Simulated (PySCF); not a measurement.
# Towards the basis-set limit for CuF

Aim: bond length, wavenumber and bond energy of CuF near the limit of CCSD(T), built from two basis sets and any small corrections listed.

Program: PySCF 2.14.0. Level of theory: CCSD(T) on RHF, scalar-relativistic core potentials. These are calculated values, not measurements.

## 1. Set-up

```
molecule             : CuF
state                : singlet, unpaired electrons none
smaller basis        : Cu cc-pVTZ-PP with ECP10, F cc-pVTZ
larger basis         : Cu cc-pVQZ-PP with ECP10, F cc-pVQZ
frozen core orbitals : 5
extrapolation        : correlation as n⁻³ (n = 3, 4), Hartree–Fock as (n+1)·exp(−9√n)
corrections          : core–valence correlation
distances (Å)        : 1.5320, 1.6017, 1.6713, 1.7410, 1.8106, 1.8977, 1.9847
masses (u)           : 62.9296, 18.9984
dissociation limit   : Cu + F
```

Run with:

```
> OMP_NUM_THREADS=4 python comp.py task.json out
```

## 2. Coupled cluster at each distance

What does the calculation give? Wanted: for each run, Re; ωe; ωexe; αe; De.

The runs gave:

| level | Re (Å) | ωe (cm⁻¹) | ωexe (cm⁻¹) | αe (cm⁻¹) | De (eV) |
| --- | --- | --- | --- | --- | --- |
| CCSD(T)/cc-pVTZ(-PP) | 1.7390 | 630.4 | 3.38 | 0.00314 | 4.046 |
| CCSD(T)/cc-pVQZ(-PP) | 1.7411 | 625.4 | 3.45 | 0.00318 | 4.190 |
| HF/CBS | 1.8020 | 575.7 | 3.11 | 0.00285 | 2.299 |
| MP2/CBS | 1.7186 | 639.2 | 3.31 | 0.00327 | 4.659 |
| CCSD/CBS | 1.7504 | 619.3 | 3.37 | 0.00307 | 4.087 |
| CCSD(T)/CBS | 1.7415 | 626.1 | 3.48 | 0.00317 | 4.254 |
| CCSD(T)/CBS+CV | 1.7436 | 623.7 | 3.42 | 0.00315 | 4.226 |

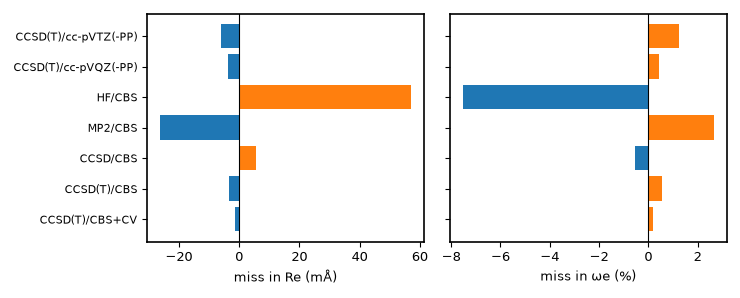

How far each level lies from the measured constants.

The last step gives Re = 1.7436 Å, ωe = 623.7 cm⁻¹ and De = 4.226 eV; the smaller basis alone is off from it by -4.6 mÅ and -0.18 eV. Near the minimum the mean field binds by 2.26 eV and correlation adds 1.99 eV of binding. Measured (Huber and Herzberg, Constants of Diatomic Molecules, 1979): Re = 1.74493 Å, ωe = 622.65 cm⁻¹, so the last step misses by -1.3 mÅ and +1.1 cm⁻¹. T1 is 0.041. Spin–orbit coupling and excitations beyond (T) are left out.

**Sources of the measured values.**

From Huber and Herzberg, Constants of Diatomic Molecules, 1979, for the gas: bond length Re 1.74493 Å; harmonic wavenumber ωe 622.65 cm⁻¹.
